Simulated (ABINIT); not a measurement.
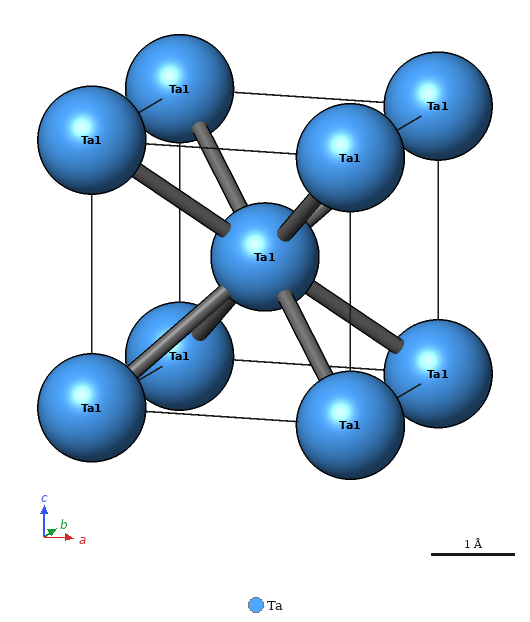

*The structure (ball-and-stick view of the cell 2 times as large as that of the calculation, set on its symmetry axes, seen slightly off an axis; atoms are numbered from 1 in the order of the input). An atom can appear more than once, as a periodic image.*

Near neighbours in the periodic cell (some may lie outside the picture): Ta has 8 Ta at 2.86 Å.

Phonons q calculation, with input and output: Ta

The run: phonons q calculation of Ta (1 atom in the cell). Method and program: Kohn-Sham DFT of a periodic cell, LDA, PseudoDojo NC SR LDA v0.4.1 standard, no spin polarisation (ABINIT 10.8.3).

The structure derives from an entry of the Crystallography Open Database.

## Input
```
# Datasets
ndtset 2

# Pseudopotentials
pp_dirpath "./"
pseudos "Ta.upf"

# Structure
acell 5.4048073095 5.4048073095 5.4048073095
rprim
    -0.5773502692     0.5773502692     0.5773502692
     0.5773502692    -0.5773502692     0.5773502692
     0.5773502692     0.5773502692    -0.5773502692
ntypat 1
znucl 73
natom 1
typat 1
xred
            0.0            0.0            0.0

# Plane-wave basis
ecut 26.0

# k points
ngkpt 12 12 12
nshiftk 1
shiftk 0.0 0.0 0.0

# Exchange and correlation
ixc 7

# Bands and occupations
nband 15
occopt 6
tsmear 0.1 eV

# SCF cycle
nstep 80

# Output
prteig 0
prtebands 0
prtwf 0
prtden 0
prtpot 0

# Dataset 1: ground state
kptopt1 1
tolvrs1 1.0e-15
prtwf1 1
tolwfr1 1.0e-14
nbdbuf1 4
nline1 6

# Dataset 2: atomic displacements at q = 0.0 0.0 0.5
rfphon2 1
rfatpol2 1 1
rfdir2 1 1 1
getwfk2 1
kptopt2 3
nqpt2 1
qpt2 0.0 0.0 1/2
tolvrs2 1.0e-10
```

Hardware: 1 thread of Arm Neoverse V1, 112 GiB of memory available, shared host.

Launch command:
```bash
abinit run.abi > log 2>&1
```

## Output
```
.Version 10.8.3 of ABINIT
 DATASET    1 : space group Im -3 m (#229); Bravais cI (body-center cubic)
================================================================================
 Values of the parameters that define the memory need for DATASET  1.
     intxc =       0    ionmov =       0      iscf =       7    lmnmax =       8
     lnmax =       8     mgfft =      27  mpssoang =       4    mqgrid =    3001
     natom =       1  nloc_mem =       1    nspden =       1   nspinor =       1
    nsppol =       1      nsym =      48    n1xccc =    2501    ntypat =       1
    occopt =       6   xclevel =       1
       mpw =         784          nfft =       19683          nkpt =          72
================================================================================
================================================================================

 DATASET    2 : space group Im -3 m (#229); Bravais cI (body-center cubic)
================================================================================
 Values of the parameters that define the memory need for DATASET  2 (RF).
     intxc =       0      iscf =       7    lmnmax =       8     lnmax =       8
     mgfft =      27  mpssoang =       4    mqgrid =    3001     natom =       1
  nloc_mem =       1    nspden =       1   nspinor =       1    nsppol =       1
      nsym =      48    n1xccc =    2501    ntypat =       1    occopt =       6
   xclevel =       1
      nfft =       19683          nkpt =        1728
================================================================================
================================================================================

--------------------------------------------------------------------------------
------------- Echo of variables that govern the present computation ------------
--------------------------------------------------------------------------------
 -outvars: echo values of preprocessed input variables --------
            acell      5.4048073095E+00  5.4048073095E+00  5.4048073095E+00 Bohr
              amu      1.80947900E+02
             ecut      2.60000000E+01 Hartree
           getwfk1          0
           getwfk2          1
                       outvar_i_n : Printing only first  50 k-points.
              ixc           7
           jdtset        1    2
                       outvar_i_n : Printing only first  50 k-points.
           kptopt1          1
           kptopt2          3
         kptrlatt       12    0    0      0   12    0      0    0   12
          kptrlen      6.48576877E+01
            natom           1
            nband1         15
            nband2         15
           nbdbuf1          4
           nbdbuf2          2
           ndtset           2
            ngfft          27      27      27
             nkpt1         72
             nkpt2       1728
            nline1          6
            nline2          4
             nqpt1          0
             nqpt2          1
            nstep          80
             nsym          48
           ntypat           1
                       prtocc : prtvol=0, do not print more k-points.
                       prtocc : prtvol=0, do not print more k-points.
           occopt           6
        optdriver1          0
        optdriver2          1
           prtden           0
        prtebands           0
           prteig           0
            prtwf1          1
            prtwf2          0
              qpt1     0.00000000E+00  0.00000000E+00  0.00000000E+00
              qpt2     0.00000000E+00  0.00000000E+00  5.00000000E-01
           rfphon1          0
           rfphon2          1
            rprim     -5.7735026920E-01  5.7735026920E-01  5.7735026920E-01
                       5.7735026920E-01 -5.7735026920E-01  5.7735026920E-01
                       5.7735026920E-01  5.7735026920E-01 -5.7735026920E-01
          spgroup         229
           tolvrs1     1.00000000E-15
           tolvrs2     1.00000000E-10
           tolwfr1     1.00000000E-14
           tolwfr2     0.00000000E+00
           tsmear      3.67493222E-03 Hartree
            typat      1
                       outvars : Printing only first  50 k-points.
            znucl       73.00000

================================================================================

 chkinp: Checking input parameters for consistency, jdtset=   1.

 chkinp: Checking input parameters for consistency, jdtset=   2.

================================================================================
== DATASET  1 ==================================================================

--- !DatasetInfo
iteration_state: {dtset: 1, }
dimensions: {natom: 1, nkpt: 72, mband: 15, nsppol: 1, nspinor: 1, nspden: 1, mpw: 784, }
cutoff_energies: {ecut:  26.0, pawecutdg:  -1.0, }
electrons: {nelect:   1.30000000E+01, charge:   0.00000000E+00, occopt:   6.00000000E+00, tsmear:   3.67493222E-03, }
meta: {optdriver: 0, ionmov: 0, optcell: 0, iscf: 7, paral_kgb: 0, }
...

 Exchange-correlation functional for the present dataset will be:
  LDA: Perdew-Wang 92 LSD fit to Ceperley-Alder data - ixc=7
  J.P.Perdew and Y.Wang, PRB 45, 13244 (1992)

 Real(R)+Recip(G) space primitive vectors, cartesian coordinates (Bohr,Bohr^-1):
 R(1)= -3.1204670  3.1204670  3.1204670  G(1)=  0.0000000  0.1602324  0.1602324
 R(2)=  3.1204670 -3.1204670  3.1204670  G(2)=  0.1602324  0.0000000  0.1602324
 R(3)=  3.1204670  3.1204670 -3.1204670  G(3)=  0.1602324  0.1602324  0.0000000
 Unit cell volume ucvol=  1.2153987E+02 bohr^3
 Angles (23,13,12)=  1.09471221E+02  1.09471221E+02  1.09471221E+02 degrees

 getcut: wavevector=  0.0000  0.0000  0.0000  ngfft=  27  27  27
         ecut(hartree)=     26.000   => boxcut(ratio)=   2.09886

--- Pseudopotential description ------------------------------------------------
- pspini: atom type   1  psp file is ./Ta.upf
  73.00000  13.00000  180309                  znucl, zion, pspdat
12 -1012 3 -1 1432                            pspcod,pspxc,lmax,lloc,mmax
     nproj     2     2     2     2

   2.81487208E+02                                ecore*ucvol(ha*bohr**3)
--------------------------------------------------------------------------------

================================================================================

--- !BeginCycle
iteration_state: {dtset: 1, }
solver: {iscf: 7, nstep: 80, nline: 6, wfoptalg: 0, }
tolerances: {tolwfr: 1.00E-14, tolvrs: 1.00E-15, }
...

     iter   Etot(hartree)      deltaE(h)  residm     vres2
 ETOT  1  -65.144633188207    -6.514E+01 4.539E-02 1.344E+01
 ETOT  2  -65.162387087950    -1.775E-02 1.914E-06 1.024E+00
 ETOT  3  -65.162667492702    -2.804E-04 1.811E-05 7.530E-04
 ETOT  4  -65.162667735831    -2.431E-07 1.768E-08 2.547E-06
 ETOT  5  -65.162667736444    -6.128E-10 4.735E-11 2.430E-09
 ETOT  6  -65.162667736445    -4.690E-13 3.336E-14 6.038E-11
 ETOT  7  -65.162667736445    -6.537E-13 9.941E-15 1.429E-12
 ETOT  8  -65.162667736444     1.123E-12 9.931E-15 2.699E-14
 ETOT  9  -65.162667736444     7.105E-14 9.937E-15 2.797E-16

 At SCF step    9  max residual=  9.94E-15 < tolwfr=  1.00E-14 AND vres2   =  2.80E-16 < tolvrs=  1.00E-15 =>converged.

 Cartesian components of stress tensor (hartree/bohr^3)
  sigma(1 1)=  4.05385108E-04  sigma(3 2)=  0.00000000E+00
  sigma(2 2)=  4.05385108E-04  sigma(3 1)=  0.00000000E+00
  sigma(3 3)=  4.05385108E-04  sigma(2 1)=  0.00000000E+00

--- !ResultsGS
iteration_state: {dtset: 1, }
comment   : Summary of ground state results
lattice_vectors:
- [ -3.1204670,   3.1204670,   3.1204670, ]
- [  3.1204670,  -3.1204670,   3.1204670, ]
- [  3.1204670,   3.1204670,  -3.1204670, ]
lattice_lengths: [   5.40481,    5.40481,    5.40481, ]
lattice_angles: [109.471, 109.471, 109.471, ] # degrees, (23, 13, 12)
lattice_volume:   1.2153987E+02
convergence: {deltae:  7.105E-14, res2:  2.797E-16, residm:  9.937E-15, diffor: null, }
etotal    :  -6.51626677E+01
entropy   :   0.00000000E+00
fermie    :   4.86567912E-01
cartesian_stress_tensor: # hartree/bohr^3
- [  4.05385108E-04,   0.00000000E+00,   0.00000000E+00, ]
- [  0.00000000E+00,   4.05385108E-04,   0.00000000E+00, ]
- [  0.00000000E+00,   0.00000000E+00,   4.05385108E-04, ]
pressure_GPa:  -1.1927E+01
xred      :
- [  0.0000E+00,   0.0000E+00,   0.0000E+00, Ta]
cartesian_forces: # hartree/bohr
- [ -0.00000000E+00,  -0.00000000E+00,  -0.00000000E+00, ]
force_length_stats: {min:   0.00000000E+00, max:   0.00000000E+00, mean:   0.00000000E+00, }
...

 Integrated electronic density in atomic spheres:
 ------------------------------------------------
 Atom  Sphere_radius  Integrated_density
    1        2.00000          9.32517178
================================================================================

 ----iterations are completed or convergence reached----

 Mean square residual over all n,k,spin=   34.881E-16; max=  99.368E-16
 reduced coordinates (array xred) for    1 atoms
       0.000000000000      0.000000000000      0.000000000000
 rms dE/dt=  0.0000E+00; max dE/dt=  0.0000E+00; dE/dt below (all hartree)
    1       0.000000000000      0.000000000000      0.000000000000

 cartesian coordinates (angstrom) at end:
    1      0.00000000000000     0.00000000000000     0.00000000000000

 cartesian forces (hartree/bohr) at end:
    1     -0.00000000000000    -0.00000000000000    -0.00000000000000
 frms,max,avg= 0.0000000E+00 0.0000000E+00   0.000E+00  0.000E+00  0.000E+00 h/b

 cartesian forces (eV/Angstrom) at end:
    1     -0.00000000000000    -0.00000000000000    -0.00000000000000
 frms,max,avg= 0.0000000E+00 0.0000000E+00   0.000E+00  0.000E+00  0.000E+00 e/A
 length scales=  5.404807309500  5.404807309500  5.404807309500 bohr
              =  2.860100855569  2.860100855569  2.860100855569 angstroms
 Fermi (or HOMO) energy (hartree) =   0.48657   Average Vxc (hartree)=  -0.49133
 Eigenvalues (hartree) for nkpt=  72  k points:
 kpt#   1, nband= 15, wtk=  0.00058, kpt=  0.0000  0.0000  0.0000 (reduced coord)
  -1.97914   -0.72617   -0.72617   -0.72617    0.19712    0.51232    0.51232    0.51232
   0.63196    0.63196    1.02641    1.02641    1.02641    1.44419    1.44419
      occupation numbers for kpt#   1
   2.00000    2.00000    2.00000    2.00000    2.00000    0.00000    0.00000    0.00000
   0.00000    0.00000    0.00000    0.00000    0.00000    0.00000    0.00000
 prteigrs : prtvol=0 or 1, do not print more k-points.

--- !EnergyTerms
iteration_state     : {dtset: 1, }
comment             : Components of total free energy in Hartree
kinetic             :  1.71692277184903E+01
hartree             :  7.35662908687650E+00
xc                  : -1.46945258164969E+01
Ewald energy        : -4.92739117104948E+01
psp_core            :  2.31600721381456E+00
local_psp           : -3.25065276543951E+01
non_local_psp       :  4.47043308026172E+00
internal            : -6.51626680819438E+01
'-kT*entropy'       :  3.45499547337746E-07
total_energy        : -6.51626677364442E+01
total_energy_eV     : -1.77316652059491E+03
band_energy         : -6.37126766011452E+00
...

 Cartesian components of stress tensor (hartree/bohr^3)
  sigma(1 1)=  4.05385108E-04  sigma(3 2)=  0.00000000E+00
  sigma(2 2)=  4.05385108E-04  sigma(3 1)=  0.00000000E+00
  sigma(3 3)=  4.05385108E-04  sigma(2 1)=  0.00000000E+00

-Cartesian components of stress tensor (GPa)         [Pressure= -1.1927E+01 GPa]
- sigma(1 1)=  1.19268416E+01  sigma(3 2)=  0.00000000E+00
- sigma(2 2)=  1.19268416E+01  sigma(3 1)=  0.00000000E+00
- sigma(3 3)=  1.19268416E+01  sigma(2 1)=  0.00000000E+00

================================================================================
== DATASET  2 ==================================================================

--- !DatasetInfo
iteration_state: {dtset: 2, }
dimensions: {natom: 1, nkpt: 1728, mband: 15, nsppol: 1, nspinor: 1, nspden: 1, mpw: 784, }
cutoff_energies: {ecut:  26.0, pawecutdg:  -1.0, }
electrons: {nelect:   1.30000000E+01, charge:   0.00000000E+00, occopt:   6.00000000E+00, tsmear:   3.67493222E-03, }
meta: {optdriver: 1, rfphon: 1, }
...

 mkfilename : getwfk/=0, take file _WFK from output of DATASET   1.

 Exchange-correlation functional for the present dataset will be:
  LDA: Perdew-Wang 92 LSD fit to Ceperley-Alder data - ixc=7
  J.P.Perdew and Y.Wang, PRB 45, 13244 (1992)

 Real(R)+Recip(G) space primitive vectors, cartesian coordinates (Bohr,Bohr^-1):
 R(1)= -3.1204670  3.1204670  3.1204670  G(1)=  0.0000000  0.1602324  0.1602324
 R(2)=  3.1204670 -3.1204670  3.1204670  G(2)=  0.1602324  0.0000000  0.1602324
 R(3)=  3.1204670  3.1204670 -3.1204670  G(3)=  0.1602324  0.1602324  0.0000000
 Unit cell volume ucvol=  1.2153987E+02 bohr^3
 Angles (23,13,12)=  1.09471221E+02  1.09471221E+02  1.09471221E+02 degrees
 setup1 : take into account q-point for computing boxcut.

 getcut: wavevector=  0.0000  0.0000  0.5000  ngfft=  27  27  27
         ecut(hartree)=     26.000   => boxcut(ratio)=   2.01596
--------------------------------------------------------------------------------

 ==>  initialize data related to q vector <==

 The list of irreducible perturbations for this q vector is:
    1)    idir= 1    ipert=   1
    2)    idir= 3    ipert=   1

================================================================================

 The perturbation idir=   2  ipert=   1 is
 symmetric of a previously calculated perturbation.
 So, its SCF calculation is not needed.

--------------------------------------------------------------------------------
 Perturbation wavevector (in red.coord.)   0.000000  0.000000  0.500000
 Perturbation : displacement of atom   1   along direction   1
 The set of symmetries contains only one element for this perturbation.
 symkpt : not enough symmetry to change the number of k points.

--------------------------------------------------------------------------------

--------------------------------------------------------------------------------

 dfpt_looppert : total number of electrons, from k and k+q
  fully or partially occupied states are    1.300000E+01 and    1.300000E+01.
 Initialisation of the first-order wave-functions :
  ireadwf=   0

--- !BeginCycle
iteration_state: {dtset: 2, }
solver: {iscf: 7, nstep: 80, nline: 4, wfoptalg: 0, }
tolerances: {tolvrs: 1.00E-10, }
...

     iter   2DEtotal(Ha)        deltaE(Ha) residm    vres2
-ETOT  1   2.7654547888841     -1.236E+03 4.205E+00 8.575E+01
 ETOT  2   2.6217432394693     -1.437E-01 2.181E-01 2.453E+00
 ETOT  3   2.6201868932111     -1.556E-03 2.867E-03 1.058E-01
 ETOT  4   2.6201198530136     -6.704E-05 1.609E-04 1.597E-04
 ETOT  5   2.6201197545671     -9.845E-08 2.860E-06 1.617E-06
 ETOT  6   2.6201197542565     -3.106E-10 1.744E-07 1.069E-06
 ETOT  7   2.6201197541453     -1.112E-10 3.376E-09 6.294E-07
 ETOT  8   2.6201197539728     -1.726E-10 2.057E-10 4.165E-10
 ETOT  9   2.6201197539800      7.276E-12 4.353E-12 3.314E-12

 At SCF step    9       vres2   =  3.31E-12 < tolvrs=  1.00E-10 =>converged.
================================================================================

 ----iterations are completed or convergence reached----

 Mean square residual over all n,k,spin=   93.390E-17; max=  43.533E-13

 2DEtotal=    0.2620119754E+01 Ha. Also 2DEtotal=    0.712970906363E+02 eV
    (2DErelax=   -1.2358623480E+03 Ha. 2DEnonrelax=    1.2384824678E+03 Ha)
    (  non-var. 2DEtotal :    2.6201197977E+00 Ha)

--------------------------------------------------------------------------------
 Perturbation wavevector (in red.coord.)   0.000000  0.000000  0.500000
 Perturbation : displacement of atom   1   along direction   3
 Found     2 symmetries that leave the perturbation invariant.
 symkpt : the number of k-points, thanks to the symmetries,
 is reduced to   936 .

--------------------------------------------------------------------------------

--------------------------------------------------------------------------------

 dfpt_looppert : total number of electrons, from k and k+q
  fully or partially occupied states are    1.300000E+01 and    1.300000E+01.
 Initialisation of the first-order wave-functions :
  ireadwf=   0

--- !BeginCycle
iteration_state: {dtset: 2, }
solver: {iscf: 7, nstep: 80, nline: 4, wfoptalg: 0, }
tolerances: {tolvrs: 1.00E-10, }
...

     iter   2DEtotal(Ha)        deltaE(Ha) residm    vres2
-ETOT  1   9.1989709249180     -1.517E+03 2.939E+00 2.629E+04
 ETOT  2   4.5631530293274     -4.636E+00 2.789E-01 4.098E+03
 ETOT  3   3.7043989292872     -8.588E-01 3.085E-03 2.859E+00
 ETOT  4   3.7032144529187     -1.184E-03 2.875E-04 2.279E-02
 ETOT  5   3.7032005708347     -1.388E-05 2.040E-06 6.192E-05
 ETOT  6   3.7032005553026     -1.553E-08 2.044E-07 1.591E-05
 ETOT  7   3.7032005575279      2.225E-09 1.767E-09 2.539E-05
 ETOT  8   3.7032005512014     -6.326E-09 1.619E-10 3.808E-08
 ETOT  9   3.7032005511957     -5.684E-12 2.096E-12 9.870E-12

 At SCF step    9       vres2   =  9.87E-12 < tolvrs=  1.00E-10 =>converged.
================================================================================

 ----iterations are completed or convergence reached----

 Mean square residual over all n,k,spin=   36.294E-16; max=  20.963E-13

 2DEtotal=    0.3703200551E+01 Ha. Also 2DEtotal=    0.100769220545E+03 eV
    (2DErelax=   -1.5223740072E+03 Ha. 2DEnonrelax=    1.5260772077E+03 Ha)
    (  non-var. 2DEtotal :    3.7032008879E+00 Ha)

================================================================================

 ---- first-order wavefunction calculations are completed ----

 ==> Compute Derivative Database <==

  Dynamical matrix, in cartesian coordinates,
   if specified in the inputs, asr has been imposed
     j1       j2             matrix element
  dir pert dir pert     real part    imaginary part

   1    1   1    1         0.1017360417         0.0000004658
   1    1   2    1         0.0278088313         0.0000004658

   2    1   1    1         0.0278088313         0.0000004658
   2    1   2    1         0.1017360417         0.0000004658

   3    1   3    1         0.1212259225         0.0000000000

  Phonon wavevector (reduced coordinates) :  0.00000  0.00000  0.50000
 Phonon energies in Hartree :
   4.734186E-04  6.062349E-04  6.266908E-04
 Phonon frequencies in cm-1    :
   1.039034E+02  1.330532E+02  1.375427E+02

== END DATASET(S) ==============================================================
================================================================================

 -outvars: echo values of variables after computation  --------
            acell      5.4048073095E+00  5.4048073095E+00  5.4048073095E+00 Bohr
           etotal1    -6.5162667736E+01
           etotal2     3.7032005512E+00
            fcart1    -0.0000000000E+00 -0.0000000000E+00 -0.0000000000E+00
            fcart2     0.0000000000E+00  0.0000000000E+00  0.0000000000E+00
            rprim     -5.7735026920E-01  5.7735026920E-01  5.7735026920E-01
                       5.7735026920E-01 -5.7735026920E-01  5.7735026920E-01
                       5.7735026920E-01  5.7735026920E-01 -5.7735026920E-01
           strten1     4.0538510754E-04  4.0538510754E-04  4.0538510754E-04
                       0.0000000000E+00  0.0000000000E+00  0.0000000000E+00
           strten2     0.0000000000E+00  0.0000000000E+00  0.0000000000E+00
                       0.0000000000E+00  0.0000000000E+00  0.0000000000E+00
 Calculation completed.
```

## Key numbers

```tsv
quantity	value
outcome	converged
space group (tolerance 0.01 Å)	Im-3m (229)
electrons treated	13
free energy	−1773.1665 eV
Fermi energy	13.240 eV
gap on the k-point mesh	none (metallic)
pressure	−11.93 GPa
largest force (length of the vector)	under 0.001 eV/Å
wall time	16 min
peak memory	1 GiB
```

Further notes kept with the run: chneut/=0 not allowed with q/=0 => chneut reset to 0 locally; asr/=0 not allowed with q/=0 => asr reset to 0 locally. Spin–orbit coupling is left out, which matters for Ta. The cell is under a tension of 11.9 GPa at this level, so it is not at its equilibrium volume.
